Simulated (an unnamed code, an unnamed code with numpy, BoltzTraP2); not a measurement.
## GaN: electron mobility, acoustic against temperature, fitted and tested on a withheld row

System: GaN, 1 Ga and 1 N in the cell, space group F-43m. Cell as run: a = 3.150, b = 3.150, c = 3.150 Å, angles 60.0, 60.0, 60.0°, 2 atoms. From the study “What limits the mobility in GaN”.

Method: DFT LDA, scalar-relativistic, plane waves, PAW (unnamed code). Settings shared by all rows: cutoff 420 eV. The relaxation-time mobilities include in-scattering, computed again from the inputs after a first pass without it. The continuum model cannot tell whether a carrier traps itself on a few atoms, as holes do in many halides and oxides. Two models stand side by side: the polaron model dresses the carrier and counts polar modes alone, while the relaxation-time model keeps the bare mass and adds acoustic and impurity scattering, so their mobilities need not agree. Hellwarth's formula also reads low where kT is well under the phonon energy, by about 3kT/2ħω. These are closed-form models on parabolic, isotropic bands, good for trends.

Models at n = N_ionised = 1e16 cm^-3; no intervalley or optical deformation scattering.

Computed values, one withheld:

| temperature (K) | electron mobility, acoustic (cm²/Vs) |
| --- | --- |
| 100 | 195000 |
| 150 | 106000 |
| 200 | 69200 |
| 300 | ? |
| 400 | 24500 |
| 500 | 17500 |
| 700 | 10600 |

**Question.** Fit the rows given and predict the electron mobility, acoustic at temperature = 300 K.

**Law.** Phonon-limited mobilities often follow a power of the temperature over a limited range, a straight line of ln μ against ln T. Only rows from 200 K up are used. In symbols, ln μ = c0 + c1 ln T, with electron mobility, acoustic in cm²/Vs.

**Fit.** Least squares on 4 rows: the means are 6.01388 for ln T and 10.0724 for ln μ; the sums about the means are Sxx = 0.841449 and Sxy = -1.26066. So c1 = Sxy/Sxx = -1.4982 and c0 = 10.0724 − c1 × 6.01388 = 19.082.

| temperature (K) | ln T | ln μ | computed | fit | computed − fit |
| --- | --- | --- | --- | --- | --- |
| 200 | 5.2983 | 11.1448 | 69200 | 69153.7 | 46.3 |
| 400 | 5.9915 | 10.1064 | 24500 | 24478.1 | 21.9 |
| 500 | 6.2146 | 9.7700 | 17500 | 17523.3 | -23.3 |
| 700 | 6.5511 | 9.2686 | 10600 | 10584.5 | 15.5 |

The exponent is c1 = -1.5, so μ goes as T^-1.5 over this range. This recovers the T^(−3/2) law that the deformation-potential formula has built in.

**Prediction.** At temperature = 300 K, ln T = 5.7038, the fit gives ln μ = 10.5366, so the law predicts 37668.0 cm²/Vs. The computed value is 37700 cm²/Vs, 32.0 above the prediction (0.1 % of it). The row lies between fitted rows, so this is an interpolation.

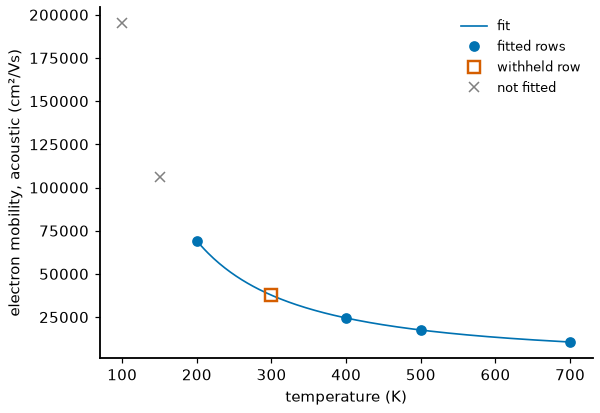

The rows, the fitted law and the withheld row.

Wall times in the study that this comes from, which may hold more runs than are used here (LDA, GaN, 2 atoms), all on 2 threads of Arm Neoverse V1, shared host:

| program | run | k-mesh | cutoff | dense mesh | runs | wall time |
| --- | --- | --- | --- | --- | --- | --- |
| unnamed code | SCF | 8×8×8 | 420 eV | – | 1 | 0.7 s |
| unnamed code | cell relaxation | 10×10×10 | 420 eV | – | 2 | 2.2 to 8 s each |
| unnamed code | SCF | 10×10×10 | 420 eV | – | 1 | 1 s |
| unnamed code | SCF, dense-mesh levels and bands, from a saved state | 10×10×10 | 420 eV | 24×24×24 | 1 | 7.1 s |
| unnamed code | SCF and states at listed k-points, from a saved state | 10×10×10 | 420 eV | – | 1 | 2.7 s |
| BoltzTraP2 | BoltzTraP2 interpolation and integration | – | – | 24×24×24 | 1 | 6.5 s |
| unnamed code | SCF and states at listed k-points | 8×8×8 | 420 eV | – | 4 | 1 to 1.6 s each |
| unnamed code | relaxation of atoms and states at listed k-points | 8×8×8 | 420 eV | – | 2 | 5.8 to 6.1 s each |
| unnamed code | DFPT phonons | 10×10×10 | 420 eV | – | 1 | 30 s |

[Hosts, paths, dates, database ids (printed as entryN), source tags and the programs' standing remarks are cut or masked in the printed files.]
